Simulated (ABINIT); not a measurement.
## Barium: heat capacity C_V against temperature, fitted and tested on a withheld row

The database entry behind the starting cell differs from later determinations by our own check (0.1 to 0.3 % short, probably kX units), so it need not match the best structure at ambient conditions.

System: Barium, 1 Ba in the cell, space group Im-3m. Cell as run: a = 4.130, b = 4.130, c = 4.130 Å, angles 109.5, 109.5, 109.5°, 1 atoms. From the study “Barium (Im-3m): electron-phonon coupling”.

Method: DFT LDA, scalar-relativistic, plane waves, PseudoDojo norm-conserving pseudopotentials (ABINIT 10.8.3). Settings shared by all rows: cutoff 21.5 Ha, 8×8×8 k-mesh, nonlocal form Legendre, Gaussian occupations, smearing width 0.01 Ha, 4×4×4 q-mesh, DOS mesh 13×13×13. These are harmonic frequencies at zero temperature: anharmonic shifts and linewidths and thermal expansion are left out. Spin-orbit coupling is left out, which can matter for the heavy elements here.

Harmonic thermodynamic functions per atom, summed over the density of states scaled to three modes an atom; melting is ignored.

Computed values, one withheld:

| temperature (K) | heat capacity C_V (J/mol-atom/K) |
| --- | --- |
| 0 | 0.00 |
| 50 | 20.42 |
| 100 | 23.67 |
| 200 | 24.62 |
| 300 | ? |
| 400 | 24.86 |
| 500 | 24.89 |
| 600 | 24.91 |
| 700 | 24.92 |
| 800 | 24.92 |
| 900 | 24.93 |
| 1000 | 24.93 |

Q: Choose a law, fit it, and give the withheld heat capacity C_V (temperature = 300 K).

**Law.** At high temperature the harmonic heat capacity approaches 3R as C_V = 3R (1 − Θ²/20T² + b/T⁴), a parabola in 1/T², with Θ the second-moment Debye temperature. Only rows above 0.85 × 3R are used. In symbols, C_V = c0 + c1 w + c2 w², w = 10⁴/T², with heat capacity C_V in J/mol-atom/K.

**Fit.** Least squares on 9 rows gives c0 = 24.9438, c1 = -1.3054 and c2 = 0.031671.

| temperature (K) | w | computed | fit | computed − fit |
| --- | --- | --- | --- | --- |
| 100 | 1 | 23.67 | 23.670 | 0.000 |
| 200 | 0.25 | 24.62 | 24.619 | 0.001 |
| 400 | 0.0625 | 24.86 | 24.862 | -0.002 |
| 500 | 0.04 | 24.89 | 24.892 | -0.002 |
| 600 | 0.027778 | 24.91 | 24.908 | 0.002 |
| 700 | 0.020408 | 24.92 | 24.917 | 0.003 |
| 800 | 0.015625 | 24.92 | 24.923 | -0.003 |
| 900 | 0.012346 | 24.93 | 24.928 | 0.002 |
| 1000 | 0.01 | 24.93 | 24.931 | -0.001 |

The intercept, 24.94, stands against 3R = 24.94 J/(mol K). From the linear term, Θ = √(−20 × 10⁴ c1 / c0) = 102 K.

**Prediction.** At temperature = 300 K, w = 0.11111, so the law predicts 24.799 J/mol-atom/K. The computed value is 24.80 J/mol-atom/K, within one unit of its last digit of the prediction. The row lies between fitted rows, so this is an interpolation. The miss is of the size of the rounding of the printed values.

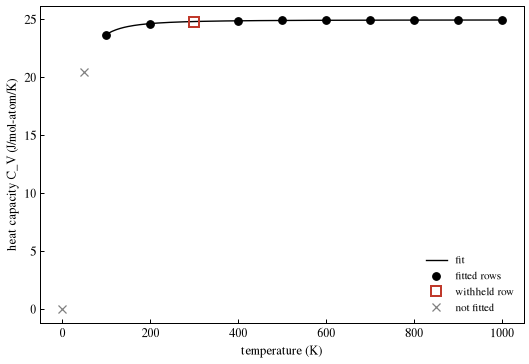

The rows, the fitted law and the withheld row.

Measured cost of this study's runs, whether or not they are used above (ABINIT, LDA, Ba, 1 atom, k-mesh 8×8×8, cutoff 21.5 Ha), on shared hosts:

| run | q-mesh | hardware | wall time |
| --- | --- | --- | --- |
| single point | – | 4 MPI ranks of Intel Xeon Platinum 8559C (Emerald Rapids) | 5.9 s |
| phonons by linear response | 4×4×4 | 4 MPI ranks of Intel Xeon Platinum 8559C (Emerald Rapids) | 11 min |
| phonon density of states | 4×4×4 | 1 thread of Intel Xeon Platinum 8559C (Emerald Rapids) | 0.87 s |

Each time is that of one step. Some steps read the files of earlier runs, which need not all be listed here.

[Hosts, paths, dates, database ids (printed as entryN), source tags and the programs' standing remarks are cut or masked in the printed files.]
